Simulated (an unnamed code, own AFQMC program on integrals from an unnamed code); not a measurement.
# CHO (doublet): quantum Monte Carlo beside coupled cluster at distance O1–C2 = 1.026 Å, cc-pVDZ, part 2 of 2

unnamed code, Gaussian basis, and an in-house AFQMC program on its integrals; all values are calculated; cc-pVDZ, frozen cores.

## 9. CCSDT(Q) on UHF

Input file in.yaml:

```yaml
crystal:
  periodic: [false, false, false]
  atoms:
    - {symbol: O, position_ang: [0.000000, 0.062128, 0.479646]}
    - {symbol: C, position_ang: [0.000000, -0.136890, -0.526867]}
    - {symbol: H, position_ang: [0.000000, 0.645007, -1.335408]}
basis:
  gaussian: {orbitals: cc-pVDZ}
magnetization: {spin_polarized: true, initial_magnetization: 1}
correlation: {method: ccsdt_q, electrons: outside_noble_gas}
```

Launch:

```bash
$ dft run in.yaml --threads 1 --pin off --events-out ev --progress --plain --max-ram 1382MiB
```

The log of the run:

```text
Functional definition: HF
  name "HF"
  cite "Fock, Z. Phys. 61, 126 (1930) doi:10.1007/BF01340294"
  parent pbe
  exchange = exact_x
  correlation = 0
567 factors; integrals over basis functions are off by at most 1.9e-7 eV
mean field evaluation 1: about -3079.3879 eV, gradient 1.7e1 eV
mean field evaluation 2: about -3079.3922 eV, gradient 1.7e1 eV
mean field evaluation 4: about -3080.5953 eV, gradient 1.9e0 eV
mean field evaluation 8: about -3080.6285 eV, gradient 5.1e-3 eV
mean field evaluation 16: about -3080.6220 eV, gradient 2.3e-1 eV
mean field evaluation 32: about -3077.6571 eV, gradient 3.2e-3 eV
mean field -3080.62851406 eV, -113.2110097666 hartree, gradient 5.0e-6 eV, S^2 0.760837; 1 other end points of the search recorded, 0 dependent functions left out
determinant -3080.62851406 eV, -113.2110097666 hartree, with singles and doubles -3088.51092957 eV, -113.5006831940 hartree
determinant -3077.65714227 eV, -113.1018138674 hartree, with singles and doubles -3085.73247776 eV, -113.3985769731 hartree
2 core orbitals not correlated: weight in the atoms' cores, before any rotation towards them, 1.000 or more for the frozen orbitals, at most 0.000 for the correlated occupied ones
reference -3080.62851406 eV, -113.2110097666 hartree; 6, 5 occupied and 25, 26 virtual orbitals, 567 factors
second order -7.49316370 eV of doubles, -0.00000000 eV of singles
cycle   1  -7.61748788 eV  change   -1.2e-1 eV  update   7.6e-2
cycle   2  -7.93810068 eV  change   -3.2e-1 eV  update   3.3e-2
cycle   3  -8.12504043 eV  change   -1.9e-1 eV  update   1.6e-2
cycle   4  -8.10775510 eV  change    1.7e-2 eV  update   4.3e-3
cycle   5  -8.10422092 eV  change    3.5e-3 eV  update   2.3e-3
cycle   6  -8.10604458 eV  change   -1.8e-3 eV  update   8.9e-4
cycle   7  -8.10686801 eV  change   -8.2e-4 eV  update   4.9e-4
cycle   8  -8.10661362 eV  change    2.5e-4 eV  update   1.7e-4
cycle   9  -8.10648744 eV  change    1.3e-4 eV  update   7.8e-5
cycle  10  -8.10651230 eV  change   -2.5e-5 eV  update   3.0e-5
cycle  11  -8.10650022 eV  change    1.2e-5 eV  update   1.4e-5
cycle  12  -8.10651354 eV  change   -1.3e-5 eV  update   6.7e-6
cycle  13  -8.10651956 eV  change   -6.0e-6 eV  update   3.1e-6
cycle  14  -8.10652057 eV  change   -1.0e-6 eV  update   1.4e-6
cycle  15  -8.10652098 eV  change   -4.1e-7 eV  update   6.4e-7
perturbative correction -0.01957068 eV, -0.0007192093 hartree
Total energy: -3088.75460572 eV, -113.5096381270 hartree
```

It took 6.5 s on 1 thread of AMD EPYC 9R45 (Zen 5), shared host; peak memory 0.26 GiB.

From the report: ⟨S²⟩ of the determinant 0.761 (pure doublet: 0.75); correlation -8.1261 eV; T1 0.014; largest double amplitude 0.08.

## 10. Phaseless AFQMC, CISD trial on UHF

It reads the integrals that the CCSD(T) run on this determinant wrote.

Launch:

```bash
$ afqmc ham --method phaseless --trial cisd --walkers 60 --populations 1 --least-time 40 --time-step 0.005 --steps-per-block 50 --equilibration-blocks 28 --max-blocks 300 --target-error 0.0004 --factor-cut 1e-05 --start spin_pure --seed 6917 --release-times 0.24,0.51,0.99,1.62,2.4 --release-step 0.03 --release-every 4 --taylor-order 6
```

The log of the run:

```text
orbitals 31  electrons 6 5  factors 236 of 303
reference energy -113.21100761 Eh
CCSD correlation -0.28967892 Eh in 10 cycles, weight of the determinant in the CISD state 0.9114
energy of the start -113.500245 Eh
 block  time / (1/Eh)  mean weight  energy / Eh
     1     0.250  0.9984  -113.498919
     2     0.500  0.9966  -113.507749
     3     0.750  0.9954  -113.503854
     4     1.000  1.0000  -113.507457
     5     1.250  1.0021  -113.507602
     6     1.500  0.9999  -113.519761
     7     1.750  0.9989  -113.508368
     8     2.000  0.9992  -113.504976
     9     2.250  0.9990  -113.505660
    10     2.500  1.0013  -113.503160
    17     4.250  1.0016  -113.504068
    25     6.250  1.0005  -113.512843
    33     8.250  0.9980  -113.503635
    41    10.250  0.9995  -113.507147
    49    12.250  1.0006  -113.516027
    57    14.250  0.9988  -113.502934
    65    16.250  0.9976  -113.508495
    73    18.250  0.9982  -113.508991
    81    20.250  1.0010  -113.510246
    89    22.250  1.0006  -113.502611
    97    24.250  0.9973  -113.513553
   105    26.250  1.0024  -113.513873
   113    28.250  1.0004  -113.508341
   121    30.250  1.0042  -113.502809
   129    32.250  1.0005  -113.516568
   137    34.250  1.0022  -113.511009
   145    36.250  0.9995  -113.512348
   153    38.250  1.0016  -113.511733
   161    40.250  1.0015  -113.529219
   169    42.250  0.9977  -113.505956
   177    44.250  1.0011  -113.509418
   185    46.250  0.9978  -113.514244
   193    48.250  1.0021  -113.502542
   201    50.250  0.9988  -113.504666
   209    52.250  0.9996  -113.501887
   217    54.250  1.0043  -113.506867
   225    56.250  0.9983  -113.509954
   233    58.250  1.0008  -113.502700
   241    60.250  0.9973  -113.503512
   249    62.250  1.0003  -113.510835
   257    64.250  0.9995  -113.518685
   265    66.250  1.0010  -113.507732
   273    68.250  0.9967  -113.511256
   281    70.250  0.9974  -113.501712
   289    72.250  0.9976  -113.501808
   297    74.250  0.9997  -113.502043
   305    76.250  0.9998  -113.508871
   313    78.250  1.0009  -113.505030
   321    80.250  0.9994  -113.503728
blocks merged  error / Eh  count
     1  0.000337  300
     2  0.000374  150
     4  0.000431  75
     8  0.000487  37
    16  0.000530  18
    32  0.000730  9
released: time / (1/Eh)  energy / Eh  error  mean overlap
  0.24  -113.508571  0.000446  1.0017
  0.51  -113.509046  0.000320  1.0019
  0.99  -113.509340  0.000518  1.0186
  1.62  -113.509028  0.000484  1.0317
  2.40  -113.509707  0.000565  1.0133
energy -113.508790 +/- 0.000530 Eh
```

Energy -3088.7315 ± 0.0144 eV. Caveats: constraint bias not in the error. The error still grows with block length (0.0132 to 0.0199 eV), so the bar may be too small.

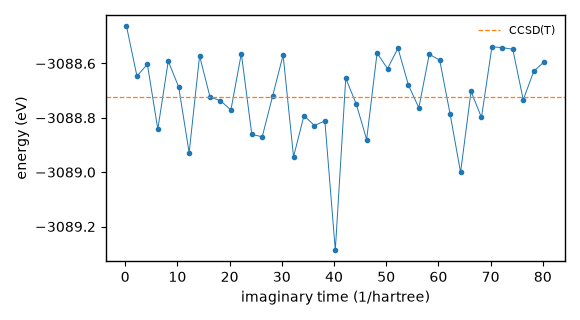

Block energies along the walk.

## 11. Phaseless AFQMC, single-determinant trial on UHF

It reads the integrals that the CCSD(T) run on this determinant wrote.

Launch:

```bash
$ afqmc ham --method phaseless --trial hf --walkers 120 --populations 1 --least-time 40 --time-step 0.005 --steps-per-block 20 --equilibration-blocks 112 --max-blocks 600 --target-error 0.0012000000000000001 --factor-cut 1e-05 --start spin_pure --seed 6435 --taylor-order 6
```

The log of the run:

```text
orbitals 31  electrons 6 5  factors 236 of 303
reference energy -113.21100761 Eh
CCSD correlation -0.28967892 Eh in 10 cycles, weight of the determinant in the CISD state 0.9114
energy of the start -113.211286 Eh
 block  time / (1/Eh)  mean weight  energy / Eh
     1     0.100  1.0015  -113.311560
     2     0.200  1.0039  -113.352209
     3     0.300  1.0016  -113.387885
     4     0.400  1.0019  -113.417971
     5     0.500  1.0011  -113.438356
     6     0.600  1.0032  -113.459005
     7     0.700  0.9993  -113.469136
     8     0.800  1.0012  -113.460352
     9     0.900  0.9992  -113.492845
    10     1.000  0.9980  -113.468034
    18     1.800  1.0010  -113.466521
    35     3.500  0.9999  -113.484516
    52     5.200  1.0011  -113.514610
    69     6.900  0.9976  -113.500081
    86     8.600  1.0010  -113.498056
   103    10.300  0.9997  -113.463632
   120    12.000  0.9999  -113.473504
   137    13.700  1.0007  -113.507390
   154    15.400  0.9979  -113.520321
   171    17.100  0.9996  -113.518037
   188    18.800  1.0006  -113.544898
   205    20.500  0.9966  -113.508515
   222    22.200  0.9992  -113.528772
   239    23.900  1.0024  -113.510062
   256    25.600  1.0031  -113.462748
   273    27.300  0.9997  -113.499330
   290    29.000  1.0015  -113.470150
   307    30.700  1.0012  -113.492688
   324    32.400  0.9981  -113.553045
   341    34.100  0.9991  -113.559961
   358    35.800  0.9997  -113.497249
   375    37.500  1.0012  -113.490859
   392    39.200  0.9996  -113.549265
   409    40.900  1.0017  -113.540544
   426    42.600  1.0005  -113.477303
   443    44.300  1.0007  -113.528295
   460    46.000  1.0003  -113.495166
   477    47.700  1.0010  -113.519051
   494    49.400  0.9989  -113.525634
   511    51.100  0.9999  -113.491660
   528    52.800  0.9991  -113.516335
   545    54.500  1.0006  -113.532256
   562    56.200  1.0014  -113.542185
   579    57.900  1.0013  -113.493441
   596    59.600  0.9974  -113.480257
   613    61.300  1.0002  -113.491759
   630    63.000  0.9984  -113.531714
   647    64.700  1.0001  -113.573000
   664    66.400  0.9989  -113.505771
   681    68.100  0.9995  -113.528704
   698    69.800  0.9988  -113.484983
blocks merged  error / Eh  count
     1  0.001054  600
     2  0.001353  300
     4  0.001682  150
     8  0.001939  75
    16  0.002121  37
    32  0.002506  18
    64  0.002880  9
energy -113.509671 +/- 0.002506 Eh
```

Hardware: 1 thread of AMD EPYC 9R45 (Zen 5), shared host.

Energy -3088.7555 ± 0.0682 eV. Caveats: constraint bias not in the error; error above the target.

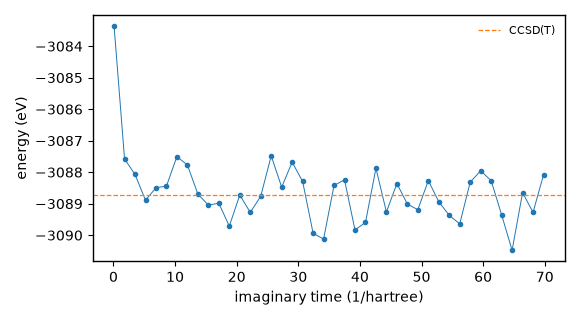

Block energies along the walk.

## 12. Free-projection AFQMC, CISD trial on UHF

It reads the integrals that the CCSD(T) run on this determinant wrote.

Launch:

```bash
$ afqmc ham --method free --trial cisd --walkers 60 --time-step 0.03 --max-blocks 80 --target-error 0.0004 --factor-cut 1e-05 --seed 5047 --times 0,0.21,0.42,0.81,1.2,1.8,2.4,3 --taylor-order 8
```

The log of the run:

```text
orbitals 31  electrons 6 5  factors 236 of 303
reference energy -113.21100761 Eh
CCSD correlation -0.28967892 Eh in 10 cycles, weight of the determinant in the CISD state 0.9114
repeat  energy at the last time / Eh  error
    10  -113.510531  0.001388
    20  -113.509265  0.001151
    30  -113.509171  0.000901
    40  -113.509035  0.000778
    50  -113.508763  0.000677
    60  -113.508456  0.000603
    70  -113.508431  0.000567
    80  -113.508579  0.000543
time / (1/Eh)  energy / Eh  error  mean overlap
  0.00  -113.500801  0.000230  1.0975
  0.21  -113.505778  0.000271  1.1004
  0.42  -113.507830  0.000311  1.0989
  0.81  -113.508639  0.000341  1.1093
  1.20  -113.509235  0.000383  1.1164
  1.80  -113.508653  0.000432  1.1444
  2.40  -113.509794  0.000553  1.1220
  3.00  -113.508579  0.000543  1.1431
energy -113.508579 +/- 0.000543 Eh
```

Hardware: 1 thread of AMD EPYC 9R45 (Zen 5), shared host.

Energy -3088.7258 ± 0.0148 eV. Caveats: remainder of the start not in the error.

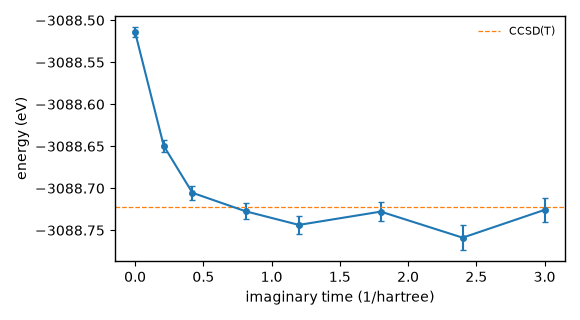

Energy against projection time, with error bars.

## 13. All levels side by side

On the UHF determinant, counted from CCSDT(Q) (a yardstick, not exact):

```csv
level,energy (eV),from CCSDT(Q) (kcal/mol),statistical error (kcal/mol)
HF,-3080.6285,+187.39,
MP2,-3088.1216,+14.60,
CCSD,-3088.5110,+5.62,
CCSD(T),-3088.7218,+0.76,
CCSDT(Q),-3088.7546,0.00,
"Phaseless AFQMC, CISD trial, step 0.005, 60 walkers",-3088.7315,+0.53,0.33
"Phaseless AFQMC, single-determinant trial, step 0.005, 120 walkers",-3088.7555,-0.02,1.57
"Free-projection AFQMC, CISD trial, step 0.03, 60 walkers",-3088.7258,+0.66,0.34
```

The functionals' totals stand on their own zeros and serve differences with other points: PBE -3093.017 eV; r2SCAN -3094.983 eV; PBE0 -3093.183 eV; B3LYP -3096.645 eV; wB97M-V -3095.613 eV; B2PLYP -3093.817 eV.

## 14. What came out

The summary covers parts 1 to 2.

| quantity | value |
| --- | --- |
| CCSD(T) on UHF from CCSDT(Q) | +0.76 kcal/mol |
| Phaseless AFQMC, CISD trial on UHF from CCSDT(Q) | +0.53 ± 0.33 kcal/mol |
| Phaseless AFQMC, single-determinant trial on UHF from CCSDT(Q) | -0.02 ± 1.57 kcal/mol |
| Free-projection AFQMC, CISD trial on UHF from CCSDT(Q) | +0.66 ± 0.34 kcal/mol |

**Reading.** On UHF the phaseless walk with the CISD trial lies +0.53 kcal/mol from CCSDT(Q), within three error bars. Free projection has no constraint; at the last time it gives +0.66 ± 0.34 kcal/mol, and from a start that isn't spin pure other spins can mix in. Error bars are statistical and leave out the constraint, the time step and what remains of the start.
